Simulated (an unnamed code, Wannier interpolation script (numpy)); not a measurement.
# LuBi: Hall response under strain, part 2 of 2

Aim: follow the Hall conductivities of LuBi as the cell is strained.

unnamed code; PBEsol, plane waves, spinors with spin–orbit coupling; Wannier interpolation.

So far. Step 7 (Sums over the zone): The model follows the run's bands within 1.5 eV of the Fermi energy to 23 meV r.m.s. and 62 meV at worst, inside the 50 and 400 meV that were set as limits. Step 7 (Sums over the zone): On the meshes from coarse to fine the spin Hall component z:xy at 300 K reads -8, -7 and -6 (hbar/e) S/cm. The value is small.

## 8. SCF on spinors, the unnamed code

Level of this step: PBEsol plane-wave DFT on spinors with spin-orbit coupling, PAW potentials (unnamed code).

The cell is changed (axial strain +0.080, counted from the unstrained cell), and the chain is run anew.

The cell differs from the one that the last finished run ended in (a 4.430 → 4.487 Å, b 4.430 → 4.487 Å, c 4.430 → 4.221 Å, α 60.0 → 61.9°, β 60.0 → 61.9°, γ 60.0 → 56.1°).

input.yaml

```yaml
crystal:
  lattice:
    - [0.0, 2.98486913, 3.35012435]
    - [2.98486913, 0.0, 3.35012435]
    - [2.98486913, 2.98486913, 0.0]
  atoms:
    - { symbol: Lu, position: [0.5, 0.5, 0.5] }
    - { symbol: Bi, position: [0.0, 0.0, 0.0] }
kpoints:
  mp_grid: { grid: [6, 6, 6] }
  band_path:
    path:
      - [0.0, 0.0, 0.0]
      - [0.0, 0.5, 0.5]
      - [0.25, 0.75, 0.5]
      - [0.0, 0.5, 0.0]
      - [0.0, 0.0, 0.0]
      - [0.5, 0.5, 0.0]
    npoints: 15
scf:
  occupations: { method: fermi_dirac, width: 0.05 }
  n_extra_bands: 20
  max_iter: 120
hamiltonian:
  xc: pbesol
magnetization:
  noncollinear: true
  spin_orbit: true
output:
  write_bands: true
  eigenvalues: true
checkpoint:
  write: ck
```

On the command line:

```console
dft run input.yaml --threads 4 --pin off --max-ram 9216MiB --backend cpu --events-out ev --progress --plain --runs-dir out
```

Numbers of over 12 decimals in the logs are rounded to 6 here.

Log:

```text
[...]
Crystal: 2 atoms, lattice volume = 59.695 Å³
Basis set: ecut = 420 eV, 1183 PW (Γ)
Bands: 60, of which v1, the nominal top of the filled ones, is band 40 counted from 1 (39 counted from 0)
Symmetry: 16 space group operations + 16 with time reversal
[...]
k-points: 30 of 216
Projection manifold: j_resolved (fully-relativistic pseudo-atomic orbitals)
[...]
k-point 0: bands = [... 36 lower, 13.2932, 13.2932, 13.4718, 13.4718, 13.9280, 13.9280, 14.0746, 14.0746, ... 16 higher]
  k-point 1: bands = [... 36 lower, 11.8560, 11.8560, 12.5315, 12.5315, 13.8343, 13.8343, 14.0398, 14.0398, ... 16 higher]
  k-point 2: bands = [... 36 lower, 10.6312, 10.6312, 11.4437, 11.4437, 14.2183, 14.2183, 14.8761, 14.8761, ... 16 higher]
  k-point 29: bands = [... 36 lower, 11.2694, 11.2694, 12.2080, 12.2080, 12.7899, 12.7899, 14.2325, 14.2325, ... 16 higher]
[key lines of the parts left out:]
SCF converged after 10 iterations
Magnetization: |M| = 0.0000 μB,  M = (+0.0000, +0.0000, +0.0000) μB
Free energy (F): -26912.467129 eV
Fermi energy:    12.632783 eV
```

Run time: 10 s. Hardware: 4 threads of Intel Xeon Platinum 8488C (Sapphire Rapids), shared host; peak memory 0.72 GiB.

This step gave:

```
Fermi energy : 12.63 eV
```

The run, held to time reversal, converged; its Fermi energy lies at 12.63 eV on this program's zero.

## 9. The Wannier set

The Wannier step is made anew for this run.

Trial orbitals: Lu 6s, Lu 6p, Lu 5d, Lu 4f, Bi 6s and Bi 6p (40 spinor functions). The windows are counted from the Fermi energy of the run before: outer to 25.9 eV above it, frozen to 3.0 eV.

input.yaml, the sections that differ from step 8:

```yaml
kpoints:
  mp_grid: { grid: [6, 6, 6] }
checkpoint:
  read: ck
output:
  wannier:
    kmesh: [4, 4, 4]
    projections:
      - { species: Lu, l: s, shell: 6 }
      - { species: Lu, l: p, shell: 6 }
      - { species: Lu, l: d, shell: 5 }
      - { species: Lu, l: f, shell: 4 }
      - { species: Bi, l: s, shell: 6 }
      - { species: Bi, l: p, shell: 6 }
    seedname: w
    disentanglement: { window: [0.81, 38.49], frozen_window: [0.81, 15.63] }
# crystal, scf, hamiltonian, magnetization: as in step 8
```

Log:

```text
[...]
Crystal: 2 atoms, lattice volume = 59.695 Å³
Basis set: ecut = 420 eV, 1183 PW (Γ)
Bands: 60, of which v1, the nominal top of the filled ones, is band 40 counted from 1 (39 counted from 0)
Symmetry: 16 space group operations + 16 with time reversal
[...]
k-points: 30 of 216
Projection manifold: j_resolved (fully-relativistic pseudo-atomic orbitals)
[...]
k-point 0: bands = [... 36 lower, 13.2933, 13.2933, 13.4718, 13.4718, 13.9280, 13.9280, 14.0746, 14.0746, ... 16 higher]
  k-point 1: bands = [... 36 lower, 11.8560, 11.8560, 12.5315, 12.5315, 13.8343, 13.8343, 14.0398, 14.0398, ... 16 higher]
  k-point 2: bands = [... 36 lower, 10.6312, 10.6312, 11.4437, 11.4437, 14.2183, 14.2183, 14.8762, 14.8762, ... 16 higher]
  k-point 29: bands = [... 36 lower, 11.2694, 11.2694, 12.2080, 12.2080, 12.7899, 12.7899, 14.2325, 14.2325, ... 16 higher]
[key lines of the parts left out:]
SCF converged after 2 iterations
Magnetization: |M| = 0.0000 μB,  M = (+0.0000, +0.0000, +0.0000) μB
Free energy (F): -26912.467129 eV
Fermi energy:    12.632791 eV
```

Elapsed: 24 s, on 4 threads; peak memory 1.1 GiB.

The run warns that some states missed the solver's threshold; the test on the path below shows whether that reached the model.

The run wrote the overlaps, projections and energies for the next step.

## 10. Berry-phase sums

The script again builds its own model from the overlaps and sums it.

berry.in

```
seed = w
model = projections
fermi_energy = 12.63278
temperature = 300
threads = 4
electrons = 22
meshes = 20 20 20  40 40 40  60 60 60
reduce_mesh = true
outer_window = 0.81 37.76
frozen_window = 0.81 15.63
subspace_iterations = 15
spread_steps = 150
start = atomic
l_leaves_out = 2  # p shells of the metals
broadening = 0.2
bands_file = bands.tsv
path = 0 0 0  -0 0.5 0.5  0.25 0.75 0.5  0 0.5 0  0 0 0  0.5 0.5 -0
check_window = 1.5
```

On the command line:

```console
python berry.py berry.in
```

Log:

```text
Wannier interpolation of Berry-phase quantities

 bands 96, functions 40, k-points 64 (4 4 4), neighbours 10
 states in the outer window: 68 to 76; frozen: 26 to 34
 subspace: Omega_I = 35.4487 A^2 after 15 iterations; least singular value of the projections 1.49e-01; spread descent 150 steps; share on the trial orbitals 0.9890
 total spread 44.5011 A^2
   n      centre (A)                     spread (A^2)
   1    2.3879    3.5831    4.0205     1.6550
   2    3.0125    2.9408    3.1282     1.0284
   3    2.4133    3.5556    2.5851     1.6778
   4    3.5512    2.4136    4.1196     1.6813
   5    3.6536    3.5542    4.0186     1.6704
   6    2.3189    2.4087    2.6877     1.6696
[...]
sums are averaged over 32 operations of the point group (16 with time reversal)
 Fermi level of the model for 22 electrons at 300 K: 12.7249 eV (+92 meV from the typed one)

 bands on the path within 1.5 eV of the Fermi level: miss against the run's own, r.m.s. 24.4 meV, largest 80 meV (734 levels)
 model ready after 31 s

 anomalous Hall conductivity at the Fermi level (S/cm)
   mesh            T = 0: yz          zx          xy    |  T: yz          zx          xy       seconds   points summed
   20   20   20          0.0         0.0         0.0  |         0.0         0.0         0.0       8.1      8000
   40   40   40          0.0         0.0         0.0  |         0.0         0.0         0.0       6.6      6528
   60   60   60          0.0         0.0         0.0  |         0.0         0.0         0.0      18.0     18432
 mesh 20 20 20: spin Hall z:xy x:yz y:zx    -709.9      44.4      50.6; orbital     605.7    -201.8     -26.9; Nernst   0.000   0.000   0.000
 mesh 40 40 40: spin Hall z:xy x:yz y:zx    -703.1      47.8      52.0; orbital     599.1    -201.6     -26.7; Nernst   0.000   0.000   0.000
 mesh 60 60 60: spin Hall z:xy x:yz y:zx    -703.6      48.0      51.3; orbital     599.4    -202.0     -27.0; Nernst   0.000   0.000   0.000
 largest part removed by the averaging on the shifted mesh 20 20 20 (noise of model and mesh): ahc 3, shc 4, ohc 7

 at the Fermi level, T = 300 K: states below 22.000, density of states 0.322 /eV a cell
[...]
plasma energies xx yy zz (eV):    2.523    2.523    2.436
[...]
spin Hall conductivity ((hbar/e) S/cm); rows current, columns field
   x         0.0        0.0        0.0
             0.0        0.0       48.0
             0.0      -51.3        0.0
   y         0.0        0.0      -48.0
             0.0        0.0        0.0
            51.3        0.0        0.0
   z         0.0     -703.6        0.0
           703.6        0.0        0.0
             0.0        0.0        0.0
 orbital (atom-centred) Hall conductivity ((hbar/e) S/cm); rows current, columns field
   x         0.0        0.0        0.0
             0.0        0.0     -202.0
             0.0       27.0        0.0
   y         0.0        0.0      202.0
             0.0        0.0        0.0
           -27.0        0.0        0.0
   z         0.0      599.4        0.0
          -599.4        0.0        0.0
             0.0        0.0        0.0
[...]
done after 63 s
```

It took 64 s on 4 threads; peak memory 0.48 GiB; 2.9 min of CPU time.

Counting electrons on the dense mesh moves the Fermi energy by +92 meV from the typed one; the mesh and smearing of the self-consistent run and the miss of the model all enter. All sums of the script use the moved value.

The model follows the run's bands within 1.5 eV of the Fermi energy to 24 meV r.m.s. and 80 meV at worst, inside the 50 and 400 meV that were set as limits.

On the meshes from coarse to fine the spin Hall component z:xy at 300 K reads -710, -703 and -704 (hbar/e) S/cm. The last step changes it by under 1 %, so at the Fermi energy the sum has settled for this model.

## 11. Side by side

| run | spin Hall conductivity ((hbar/e) S/cm) | miss along the path near the Fermi energy, r.m.s. (eV) | core-minutes |
| --- | --- | --- | --- |
| unstrained | -27 | 0.0248 | 4.4 |
| volume strain +0.030 | -6 | 0.0229 | 4.3 |
| axial strain +0.080 | -704 | 0.0244 | 6.5 |

The runs together, line z:xy. The spin Hall conductivity, z:xy by shift of the Fermi energy, zero at the neutral filling; values in (hbar/e) S/cm:

| shift of the Fermi energy (eV) | unstrained | volume strain +0.030 | axial strain +0.080 |
| --- | --- | --- | --- |
| -1.4 | 454 | 477 | 480 |
| -1.2 | 350 | 373 | 336 |
| -1.0 | 242 | 268 | 190 |
| -0.8 | 134 | 167 | 32.6 |
| -0.6 | 12.3 | 79.2 | -159 |
| -0.4 | -22.6 | 68.5 | -383 |
| -0.2 | 1 | 33.5 | -554 |
| 0.0 | -27.2 | -6.30 | -704 |
| 0.2 | -59.8 | -44.5 | -679 |
| 0.4 | -94.1 | -82.4 | -664 |
| 0.6 | -135 | -126 | -631 |
| 0.8 | -195 | -190 | -522 |
| 1.0 | -301 | -312 | -516 |
| 1.2 | -440 | -446 | -609 |
| 1.4 | -356 | -391 | -531 |

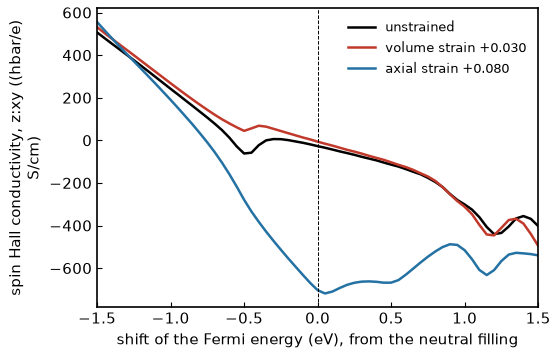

Spin Hall conductivity, z:xy, plotted against shift of the Fermi energy.

The three components z:xy, x:yz and y:zx, in (ħ/e) S/cm:

| run | z:xy | x:yz | y:zx |
| --- | --- | --- | --- |
| unstrained | -27 | -27 | -27 |
| volume strain +0.030 | -6 | -6 | -6 |
| axial strain +0.080 | -704 | 48 | 51 |

## 12. Outcome

```yaml
spin_hall_conductivity_z_xy_unstrained: -27 (hbar/e) S/cm
spin_hall_conductivity_z_xy_volume_strain_plus_0p030: -6 (hbar/e) S/cm
spin_hall_conductivity_z_xy_axial_strain_plus_0p080: -704 (hbar/e) S/cm
```

What this shows: The component that moves most, z:xy, spans -704 to -6 (ħ/e) S/cm over the 3 runs whose values stand. Atoms moved with the cell and were not relaxed. Some of the Wannier steps also ran the program's own minimisation, which adds to their cost and isn't used in the sums. Axial strain changes the main axis by the stated share at fixed volume. Only the intrinsic part is computed; wherever there are carriers, scattering adds side-jump and skew parts of either sign. The cell comes from a database of computed structures and need not be a phase that has been made.

[Logs and program files are shortened in this print: banners, set-up blocks, solver, clock and traceback lines can be left out without a mark of their own.]

[Logs are printed without paths, hosts, clocks, repeated set-up lines and the standing remarks that a program may print on its own settings, such as how far it seeks lower states.]

[Hosts, paths, dates, database ids (printed as entryN), source tags and the programs' standing remarks are cut or masked in the printed files.]

[Where a cell is said to come from a database of computed structures, the database is the Materials Project.]

[Lattice constants of own cells that a recipe calls measured were typed without a cited source.]
